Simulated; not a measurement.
# Charge state −1 of V_N-V_Al in AlN (F-43m)

Aim: the structure, spin and electronic states of V_N-V_Al in AlN (F-43m) with charge −1. The model is a cell of 54 host atoms with 1 N and 1 Al taken out.

Calculated with an electronic-structure code; plane-wave PAW DFT, r2SCAN; relaxation and single points of a defect supercell at fixed charge in a uniform background.

### Step 1. Starting point

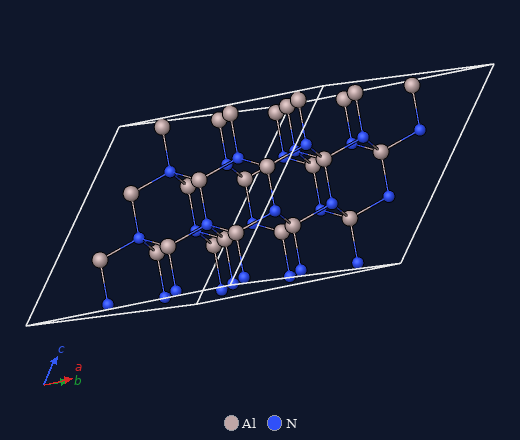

The cell as given, from a free direction (aluminium light grey, nitrogen blue).

The cell holds 52 atoms: 26 Al and 26 N. Its edges and angles: a = 9.269 Å, b = 9.269 Å, c = 9.269 Å, α = 60.0°, β = 60.0°, γ = 60.0°. It derives from AlN (space group F-43m). Nearest the centre at fractional (0.375, 0.375, 0.542): Al27 at 2.38 Å, Al31 at 2.38 Å, Al43 at 2.38 Å, N12 at 2.38 Å, N24 at 2.38 Å, N28 at 2.38 Å, N16 at 3.23 Å, N10 at 3.23 Å. The cell carries charge −1.

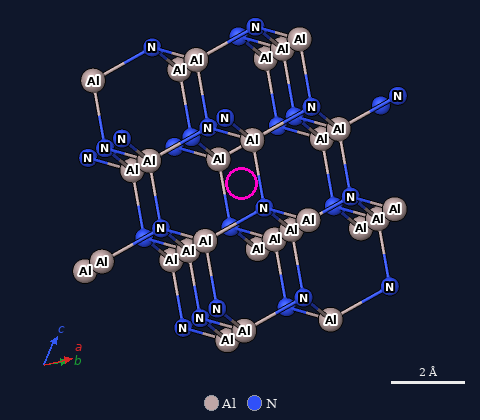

The atoms within 5 Å of the centre. A ring marks the centre wherever it is empty.

Structure file:

```xyz
52
Lattice="0.0000 6.5542 6.5542 6.5542 0.0000 6.5542 6.5542 6.5542 0.0000" Properties=species:S:1:pos:R:3 pbc="T T T"
Al    0.0000    0.0000    0.0000
N     1.0924    1.0924    1.0924
Al    2.1847    2.1847    0.0000
N     3.2771    3.2771    1.0924
Al    4.3695    4.3695    0.0000
N     5.4618    5.4618    1.0924
Al    2.1847    0.0000    2.1847
N     3.2771    1.0924    3.2771
Al    4.3695    2.1847    2.1847
N     5.4618    3.2771    3.2771
Al    6.5542    4.3695    2.1847
N     7.6466    5.4618    3.2771
Al    4.3695    0.0000    4.3695
N     5.4618    1.0924    5.4618
Al    6.5542    2.1847    4.3695
N     7.6466    3.2771    5.4618
Al    8.7389    4.3695    4.3695
N     9.8313    5.4618    5.4618
Al    0.0000    2.1847    2.1847
N     1.0924    3.2771    3.2771
Al    2.1847    4.3695    2.1847
N     3.2771    5.4618    3.2771
Al    4.3695    6.5542    2.1847
N     5.4618    7.6466    3.2771
Al    2.1847    2.1847    4.3695
N     3.2771    3.2771    5.4618
Al    4.3695    4.3695    4.3695
N     7.6466    7.6466    5.4618
Al    4.3695    2.1847    6.5542
N     5.4618    3.2771    7.6466
Al    6.5542    4.3695    6.5542
N     7.6466    5.4618    7.6466
Al    8.7389    6.5542    6.5542
N     9.8313    7.6466    7.6466
Al    0.0000    4.3695    4.3695
N     1.0924    5.4618    5.4618
Al    2.1847    6.5542    4.3695
N     3.2771    7.6466    5.4618
Al    4.3695    8.7389    4.3695
N     5.4618    9.8313    5.4618
Al    2.1847    4.3695    6.5542
N     3.2771    5.4618    7.6466
Al    4.3695    6.5542    6.5542
N     5.4618    7.6466    7.6466
Al    6.5542    8.7389    6.5542
N     7.6466    9.8313    7.6466
Al    4.3695    4.3695    8.7389
N     5.4618    5.4618    9.8313
Al    6.5542    6.5542    8.7389
N     7.6466    7.6466    9.8313
Al    8.7389    8.7389    8.7389
N     9.8313    9.8313    9.8313
```

Screening for the image-charge correction: ε∞ = 4.64, ε0 = 8.51, computed on the host (DFPT, PBEsol, on the r2SCAN cell), and a cell off the functional's own equilibrium shifts the ionic part.

The cell's shortest repeat is 9.3 Å.

Spin is on, and the cell's moment is fixed at 1 μB.

### Step 2. Relaxing the atoms, r2SCAN

Random displacements of about 0.05 Å break the site symmetry at the start, so that the relaxation can reach a distorted minimum if there is one. Forces are taken at one point at (¼, ¼, ¼). The cell holds 1 electron more than the neutral one, with a uniform background that keeps it neutral on the whole. The electron count is odd, so at least one spin is unpaired; this run locks the moment at 1 μB.

File qm1_M1.relax/input.yaml:

```yaml
crystal:
  lattice:
    - [0.0, 6.55418986, 6.55418986]
    - [6.55418986, 0.0, 6.55418986]
    - [6.55418986, 6.55418986, 0.0]
  atoms:
    - { symbol: Al, position: [0.0, 0.0, 0.0] }
    - { symbol: "N", position: [0.08333333, 0.08333333, 0.08333333] }
    - { symbol: Al, position: [0.0, 0.0, 0.33333333] }
    - { symbol: "N", position: [0.08333333, 0.08333333, 0.41666667] }
    - { symbol: Al, position: [0.0, 0.0, 0.66666667] }
    - { symbol: "N", position: [0.08333333, 0.08333333, 0.75] }
    - { symbol: Al, position: [0.0, 0.33333333, 0.0] }
    - { symbol: "N", position: [0.08333333, 0.41666667, 0.08333333] }
    - { symbol: Al, position: [0.0, 0.33333333, 0.33333333] }
    - { symbol: "N", position: [0.08333333, 0.41666667, 0.41666667] }
    - { symbol: Al, position: [0.0, 0.33333333, 0.66666667] }
    - { symbol: "N", position: [0.08333333, 0.41666667, 0.75] }
    - { symbol: Al, position: [0.0, 0.66666667, 0.0] }
    - { symbol: "N", position: [0.08333333, 0.75, 0.08333333] }
    - { symbol: Al, position: [0.0, 0.66666667, 0.33333333] }
    - { symbol: "N", position: [0.08333333, 0.75, 0.41666667] }
    - { symbol: Al, position: [0.0, 0.66666667, 0.66666667] }
    - { symbol: "N", position: [0.08333333, 0.75, 0.75] }
    - { symbol: Al, position: [0.33333333, 0.0, 0.0] }
    - { symbol: "N", position: [0.41666667, 0.08333333, 0.08333333] }
    - { symbol: Al, position: [0.33333333, 0.0, 0.33333333] }
    - { symbol: "N", position: [0.41666667, 0.08333333, 0.41666667] }
    - { symbol: Al, position: [0.33333333, 0.0, 0.66666667] }
    - { symbol: "N", position: [0.41666667, 0.08333333, 0.75] }
    - { symbol: Al, position: [0.33333333, 0.33333333, 0.0] }
    - { symbol: "N", position: [0.41666667, 0.41666667, 0.08333333] }
    - { symbol: Al, position: [0.33333333, 0.33333333, 0.33333333] }
    - { symbol: "N", position: [0.41666667, 0.41666667, 0.75] }
    - { symbol: Al, position: [0.33333333, 0.66666667, 0.0] }
    - { symbol: "N", position: [0.41666667, 0.75, 0.08333333] }
    - { symbol: Al, position: [0.33333333, 0.66666667, 0.33333333] }
    - { symbol: "N", position: [0.41666667, 0.75, 0.41666667] }
    - { symbol: Al, position: [0.33333333, 0.66666667, 0.66666667] }
    - { symbol: "N", position: [0.41666667, 0.75, 0.75] }
    - { symbol: Al, position: [0.66666667, 0.0, 0.0] }
    - { symbol: "N", position: [0.75, 0.08333333, 0.08333333] }
    - { symbol: Al, position: [0.66666667, 0.0, 0.33333333] }
    - { symbol: "N", position: [0.75, 0.08333333, 0.41666667] }
    - { symbol: Al, position: [0.66666667, 0.0, 0.66666667] }
    - { symbol: "N", position: [0.75, 0.08333333, 0.75] }
    - { symbol: Al, position: [0.66666667, 0.33333333, 0.0] }
    - { symbol: "N", position: [0.75, 0.41666667, 0.08333333] }
    - { symbol: Al, position: [0.66666667, 0.33333333, 0.33333333] }
    - { symbol: "N", position: [0.75, 0.41666667, 0.41666667] }
    - { symbol: Al, position: [0.66666667, 0.33333333, 0.66666667] }
    - { symbol: "N", position: [0.75, 0.41666667, 0.75] }
    - { symbol: Al, position: [0.66666667, 0.66666667, 0.0] }
    - { symbol: "N", position: [0.75, 0.75, 0.08333333] }
    - { symbol: Al, position: [0.66666667, 0.66666667, 0.33333333] }
    - { symbol: "N", position: [0.75, 0.75, 0.41666667] }
    - { symbol: Al, position: [0.66666667, 0.66666667, 0.66666667] }
    - { symbol: "N", position: [0.75, 0.75, 0.75] }
  host:
    repeats: [3, 3, 3]
    atoms:
      - { symbol: Al, position: [0.0, 0.0, 0.0] }
      - { symbol: "N", position: [0.25, 0.25, 0.25] }
total_charge: -1
basis:
  ecutwfc: 500
  xc_grid: 2
hamiltonian:
  xc: r2scan
  pseudopotentials: { kind: paw, paw: { folder: soft_1 } }
kpoints:
  mp_grid: { grid: [1, 1, 1], shift: [0.25, 0.25, 0.25] }
magnetization:
  spin_polarized: true
  initial_magnetization: 1
  spin_locking: { lock_magnetization: hard }
scf:
  occupations: { method: fixed }
  max_iter: 80
output:
  forces: true
  charged_corrections:
    epsilon: 4.64
    static_epsilon: 8.51
    defect_position: [0.375, 0.375, 0.541667]
relax:
  f_tol: 0.02
  max_steps: 80
  random_displacement: { amplitude: 0.05, seed: 3563 }
checkpoint:
  write: "../qm1_M1.relax.run"
  compress: false
  write_wavefunctions: true
  write_every: 100000
```

Run with:

```console
dft run input.yaml --threads 4 --pin off --max-ram 7536MiB --backend cpu --events-out ev --progress --plain --runs-dir out
```

Numbers of over 12 decimals in the logs are rounded to 6 here.

The program printed:

```text
[... repeated set-up lines and file paths are left out, and long positions are rounded to six places ...]
Warning: This run holds its total moment fixed (magnetization.spin_locking.lock_magnetization: hard) and mixes its density by anderson or broyden (scf.mixing.algorithm, typed or taken by auto). [...]
Engine: dft, aarch64-unknown-linux-gnu
Pseudopotentials: kind: paw
Pseudopotential: Al, paw, valence charge 3, recommended cutoff 500 eV (meta_gga), soft_1/Al.paw
Pseudopotential: N, paw, valence charge 5, recommended cutoff 500 eV (meta_gga), soft_1/N.paw
Functional definition: r2SCAN
  parameter k0 = 0.174
  parameter k1 = 0.065
  parameter a1 = 4.9479
  exchange = r2scan_x(k0 = k0, k1 = k1, a1 = a1)
  correlation = r2scan_c
Crystal: 52 atoms, lattice volume = 563.102 Å³
Basis set: ecut = 500 eV, 14331 PW (Γ), exchange–correlation on 144×144×144 points (8 copies of the dense FFT grid, shifted against one another)
Bands: 157, of which v1, the nominal top of the filled ones, is band 105 counted from 1 (104 counted from 0)
Symmetry: 1 space group operations
k-points: 1
Non-local potential: Al, projectors of the file, l = 0: 2, l = 1: 2, l = 2: 1
Non-local potential: N, projectors of the file, l = 0: 2, l = 1: 2, l = 2: 1
PAW form: soft (Blöchl's): semilocal exchange-correlation on the pseudo side does not see the compensation charge
PAW frozen core: Al, regenerated for the run's functional (the file was generated under x = pbe(κ = 0.804, μ = 0.219515), c = pbe(β = 0.066725))
PAW frozen core: N, regenerated for the run's functional (the file was generated under x = pbe(κ = 0.804, μ = 0.219515), c = pbe(β = 0.066725))
PAW one-centre angular grid: Al, 302 points (default); XC on 160 Gauss nodes
PAW one-centre angular grid: N, 302 points (default); XC on 160 Gauss nodes
Initial density: superposition of atomic densities (chi_scale 0.1, normalization cell, long waves kept (reshape's long-wave potential 0.14 eV rms))
Starting moments: Σ|m| = 1 μB on 52 of 52 sites
Initial wavefunctions: pseudopotential atomic-orbital guess
Functional: x = r2scan, c = r2scan; τ floored in thin density (d = 2e-4 eV/Å³)
SCF iter   1: F=—  HF=-24143.804309 eV  |F-HF|=—  |Δ(HF+E_count)|=         —  Δρ=6.48e-2 (↑6.37e-2 ↓6.48e-2)  dr2=1.21e2  dr2_τ=3.44e0  dr2_m=7.05e-2  M=1.000 μB ∫|m|=1.010 μB  β_m=1.20  ethr=3.10e-3  ⟨swp⟩=5.0  Hψ=1036  notcnv=0  defer=100
preconditioner: auto → Resta (q_TF=auto, 2.313 Å⁻¹)  ε∞=3.3  [insulator: Δε(μ)=0.930 eV  Ē_g=14.881 eV  n_scr=112 (ndim 8)  ℏωp=22.6 eV  f_vac=0.000  ε∞_Penn≈3.3]
spin=Collinear: Resta preconditioning applied to the charge; magnetization (m = ρ↑ − ρ↓) channel mixes plain (no charge-response kernel on spin).
SCF iter   2: F=—  HF=-24121.274139 eV  |F-HF|=—  |Δ(HF+E_count)|=    2.25e1  Δρ=3.35e-2 (↑3.35e-2 ↓3.32e-2)  dr2=3.22e1  dr2_τ=2.69e-1  dr2_m=3.59e-3  M=1.000 μB ∫|m|=1.080 μB  β_m=1.20  ethr=3.10e-3  ⟨swp⟩=3.0  Hψ=554  notcnv=0  defer=101  κ⁻¹=1.0e0(r=1)
SCF iter   3: F=—  HF=-24118.588680 eV  |F-HF|=—  |Δ(HF+E_count)|=    2.69e0  Δρ=2.36e-2 (↑1.73e-2 ↓2.36e-2)  dr2=6.77e0  dr2_τ=7.59e-2  dr2_m=3.12e-1  M=1.000 μB ∫|m|=1.294 μB  β_m=1.20  ethr=3.10e-3  ⟨swp⟩=3.0  Hψ=498  notcnv=0  defer=101  κ⁻¹=9.7e-2(r=2)
SCF iter   4: F=—  HF=-24119.176582 eV  |F-HF|=—  |Δ(HF+E_count)|=   5.88e-1  Δρ=1.57e-2 (↑1.41e-2 ↓1.57e-2)  dr2=3.65e0  dr2_τ=3.31e-2  dr2_m=2.78e-2  M=1.000 μB ∫|m|=1.235 μB  β_m=1.20  ethr=3.10e-3  ⟨swp⟩=2.0  Hψ=439  notcnv=0  defer=98  κ⁻¹=1.3e-2(r=3)
SCF iter   5: F=—  HF=-24119.286629 eV  |F-HF|=—  |Δ(HF+E_count)|=   1.10e-1  Δρ=6.82e-3 (↑6.82e-3 ↓6.65e-3)  dr2=6.60e-1  dr2_τ=7.96e-3  dr2_m=4.80e-3  M=1.000 μB ∫|m|=1.262 μB  β_m=1.20  ethr=1.75e-3  ⟨swp⟩=2.0  Hψ=499  notcnv=0  defer=100  κ⁻¹=2.3e-3(r=4)
SCF iter   6: F=—  HF=-24119.364413 eV  |F-HF|=—  |Δ(HF+E_count)|=   7.78e-2  Δρ=2.59e-3 (↑1.91e-3 ↓2.59e-3)  dr2=8.87e-2  dr2_τ=9.74e-4  dr2_m=3.92e-3  M=1.000 μB ∫|m|=1.224 μB  β_m=1.20  ethr=3.16e-4  ⟨swp⟩=2.5  Hψ=442  notcnv=0  defer=101  κ⁻¹=7.7e-4(r=5)
SCF iter   7: F=—  HF=-24119.377476 eV  |F-HF|=—  |Δ(HF+E_count)|=   1.31e-2  Δρ=2.76e-3 (↑9.45e-4 ↓2.76e-3)  dr2=7.11e-2  dr2_τ=1.16e-3  dr2_m=1.00e-2  M=1.000 μB ∫|m|=1.215 μB  β_m=1.20  ethr=4.25e-5  ⟨swp⟩=2.5  Hψ=446  notcnv=0  defer=101  κ⁻¹=5.3e-4(r=6)
SCF iter   8: F=—  HF=-24119.380955 eV  |F-HF|=—  |Δ(HF+E_count)|=   3.48e-3  Δρ=2.84e-3 (↑8.14e-4 ↓2.84e-3)  dr2=8.38e-2  dr2_τ=9.89e-4  dr2_m=9.50e-3  M=1.000 μB ∫|m|=1.214 μB  β_m=1.20  ethr=3.40e-5  ⟨swp⟩=2.0  Hψ=302  notcnv=0  defer=101  κ⁻¹=1.4e-5(r=7)
SCF iter   9: F=—  HF=-24119.380907 eV  |F-HF|=—  |Δ(HF+E_count)|=   4.86e-5  Δρ=2.76e-3 (↑8.10e-4 ↓2.76e-3)  dr2=7.97e-2  dr2_τ=9.23e-4  dr2_m=8.86e-3  M=1.000 μB ∫|m|=1.214 μB  β_m=1.20  ethr=3.40e-5  ⟨swp⟩=1.0  Hψ=220  notcnv=0  defer=94  κ⁻¹=3.3e-7(r=8)
SCF iter  10: F=—  HF=-24119.380181 eV  |F-HF|=—  |Δ(HF+E_count)|=   7.26e-4  Δρ=1.49e-3 (↑5.32e-4 ↓1.49e-3)  dr2=2.22e-2  dr2_τ=3.59e-4  dr2_m=2.56e-3  M=1.000 μB ∫|m|=1.209 μB  β_m=1.20  ethr=3.40e-5  ⟨swp⟩=3.0  Hψ=396  notcnv=0  defer=101  κ⁻¹=8.2e-8(r=8)
[...]
relax step   5: F+E_penalty+E_count = -24121.77306005 eV  Δ(F+E_penalty+E_count) = -2.337e-2 eV  max|allowed force component| = 1.485e-2 eV/Å  Δτ_max = 0.0262 Å  (13 SCF iters, accepted)
NSCF: frozen V_eff on 1 k-points
the band table was solved once a step of the walk had ended and its energy, with any forces and stress, was formed, with the checks that follow a solve (1892 applications of the Hamiltonian). They found nothing against the state; [...]
iter 1 solved again at ethr=2.56e-12 eV; its pass at ethr=3.10e-3 eV (dr2=5.36e-9 eV) is discarded
SCF iter   1: F=—  HF=-24121.773060 eV  |F-HF|=—  |Δ(HF+E_count)|=         —  Δρ=5.81e-7 (↑5.66e-7 ↓5.81e-7)  dr2=5.35e-9  dr2_τ=6.32e-11  dr2_m=8.51e-11  M=1.000 μB ∫|m|=1.197 μB  β_m=1.20  ethr=2.56e-12  ⟨swp⟩=1.0  Hψ=876  notcnv=0
SCF iter   2: F=-24121.773060 eV  HF=-24121.773060 eV  |F-HF|=8.00e-10  |Δ(HF+E_count)|=   1.20e-9  Δρ=4.86e-7 (↑4.11e-7 ↓4.86e-7)  dr2=3.85e-9  dr2_τ=3.43e-11  dr2_m=6.34e-11  M=1.000 μB ∫|m|=1.197 μB  ethr=2.56e-12  ⟨swp⟩=2.0  Hψ=518  notcnv=0
SCF 6 converged in 2 iterations: F = -24121.773060 eV  dr2 = 3.85e-9
NSCF: frozen V_eff on 1 k-points
the band table was solved once a step of the walk had ended and its energy, with any forces and stress, was formed, with the checks that follow a solve (1279 applications of the Hamiltonian). They found nothing against the state; [...]
SCF converged after 2 iterations
Stability not checked: this state was not tested for a lower state beside it, because the mixer in use, unlike msr1, does not test its closes by its own steps (another_mixer; see scf.mixing.algorithm and scf.lower_state_search)
Magnetization: 1.0000 μB (105.0000 up, 104.0000 down)
Absolute magnetization: 1.1992 μB (∫|ρ↑−ρ↓|, with the PAW one-centre terms)
Spin contamination: 0.0124 ħ² per cell (⟨S²⟩ above its minimum at these occupations)
Per-site moments (μB) at R_I (Å): [(1.378632915926444e-5, 0.778079), (-0.00183804, 0.774438), (-4.2868961220681044e-5, 0.774438), [... 49 left out ...]
Free energy (F): -24121.773060 eV
Harris-Foulkes:  -24121.773060 eV  (|F-HF|=8.00e-10)
Internal energy: -24121.773060 eV  (E = F + TS)
E sigma→0 (E₀):  -24121.773060 eV
Fermi energy:    7.758165 (↑ 7.566219, ↓ 7.758165) eV
--- Per-component energies (eV) ---
  E_band       = 221.329316
  E_kinetic    = 4108.410604
  E_local      = -5926.758519  (includes V_loc(G=0)·N_el)
  E_nonlocal   = 1136.696244
  E_hartree    = 2224.174750
  E_xc         = -2506.228254
  E_vxc        = -3068.522940  (∫ρ·V_xc dr)
  E_paw        = -15730.568565  (= ΣΔE_a)
  E_vpaw       = -640.782188  (= ΣTr[D̂ρ^β])
  E_aug_tail   = -0.000158  (compensation charges beyond the density's cutoff)
  E_vtau       = 163.937050  (kinetic-family band-sum trace: ∫τ·v_τ [+ j·A + Jᵃ·Aᵃ] dr)
  E_ewald      = -7425.167666
  E_core_change = -2.331495  (= ΣΔE_core)
  E_smearing   = -0.000000  (= −TS)
  E_closure    = 0.000000  (closes the sum)
  E_deformation_potential = -16.560976  (in the stress; not in F)
  Σ components = -24121.773060   (vs F -24121.773060, Δ=0.00e0)
--- Forces (eV/Å), atoms counted from 1 ---
  atom   1  Al    -0.00037684    -0.00127654    -0.00569679
  atom   2  N     -0.00326309     0.00249810     0.00110867
  [... 9 atoms left out ...]
  atom  12  N      0.00912900    -0.00415713     0.00174195
  [... 3 atoms left out ...]
  atom  16  N      0.00233477     0.00241737    -0.00311290
  [... 7 atoms left out ...]
  atom  24  N     -0.00066764     0.00448006    -0.00019695
  [... 2 atoms left out ...]
  atom  27  Al    -0.00910538    -0.00812359    -0.00372140
  atom  28  N      0.01121159     0.00139717    -0.00186641
  [... 2 atoms left out ...]
  atom  31  Al     0.00013055    -0.00269084     0.00418920
  [... 1 atom left out ...]
  atom  33  Al    -0.01036586     0.00832855    -0.00406107
  [... 5 atoms left out ...]
  atom  39  Al    -0.00418614     0.00480254     0.01503672
  [... 3 atoms left out ...]
  atom  43  Al     0.00347316     0.00060792     0.00617208
  [... 1 atom left out ...]
  atom  45  Al     0.01437958    -0.01185542    -0.00749377
  [... 7 atoms left out ...]
  max |Σ_I F_I| component: 9.09e-3 eV/Å
--- Charged-cell corrections in eV (Makov–Payne, q = -1.000 e, ε = 8.510) ---
  F (periodic)     = -24121.773060  (uncorrected; the corrections below are reported, never added to it)
  E_corr1          = +0.295917  (monopole, q²α_M/2εL)
  F Makov-Payne    = -24121.477143  (F + E_corr1; no measured alignment; for a localised charge, not one spread in a band: unchecked)
  no potential alignment in this run, which stands beside a crystal: run the host's input off dft write-host-input, and read the two finished runs by dft place-levels (neither reads a slab, a wire or a sheet, whose cell leaves a vacuum)
--- Band table (eV) ---
  k-point 0 ↑: bands = ["-9.3942", "-8.6840", "-8.3178", "-8.2963", [... 149 left out ...] "17.4806", "17.5106", "17.9062", "18.0216"]
  k-point 0 ↓: bands = ["-9.3688", "-8.6559", "-8.2966", "-8.2736", [... 149 left out ...] "17.5076", "17.5321", "17.9320", "18.0368"]
--- Relaxed structure (5 steps of the walk, 4 accepted, 0 SCFs on fresh bases) ---
  F+E_penalty+E_count = -24121.77306005 eV   max|allowed force component| = 1.485e-2 eV/Å
  atoms:
    - { symbol: Al, position: [9.12662527425128e-5, 0.001242, -0.000962] }
    - { symbol: N, position: [0.082520, 0.083577, 0.084991] }
    [... 9 atoms left out ...]
    - { symbol: N, position: [0.059659, 0.423831, 0.758072] }
    [... 3 atoms left out ...]
    - { symbol: N, position: [0.085333, 0.748962, 0.416118] }
    [... 7 atoms left out ...]
    - { symbol: N, position: [0.425286, 0.055103, 0.760280] }
    [... 2 atoms left out ...]
    - { symbol: Al, position: [0.335253, 0.337284, 0.333506] }
    - { symbol: N, position: [0.423776, 0.423219, 0.757530] }
    [... 2 atoms left out ...]
    - { symbol: Al, position: [0.336679, 0.660318, 0.334129] }
    [... 1 atom left out ...]
    - { symbol: Al, position: [0.334935, 0.659657, 0.669140] }
    [... 5 atoms left out ...]
    - { symbol: Al, position: [0.666644, 0.003657, 0.665913] }
    [... 3 atoms left out ...]
    - { symbol: Al, position: [0.660443, 0.338189, 0.333122] }
    [... 1 atom left out ...]
    - { symbol: Al, position: [0.660043, 0.336062, 0.668942] }
    [... 7 atoms left out ...]
```

The job ended after 3.2 min (4 threads of Arm Neoverse N1, shared host; peak memory 1.7 GiB; 13 min of CPU time).

(Continued in part 2 of 2.)

[Logs are printed without paths, hosts, clocks, repeated set-up lines and the standing remarks that a program may print on its own settings, such as how far it seeks lower states.]

[Hosts, paths, dates, database ids (printed as entryN), source tags and the programs' standing remarks are cut or masked in the printed files.]

[A defect's name tells the site on which it was built; relaxed atoms can leave that site.]

[For some hosts the program warned that the k-mesh of the response run may be too coarse for force constants and the static dielectric constant; such warnings are not shown here.]
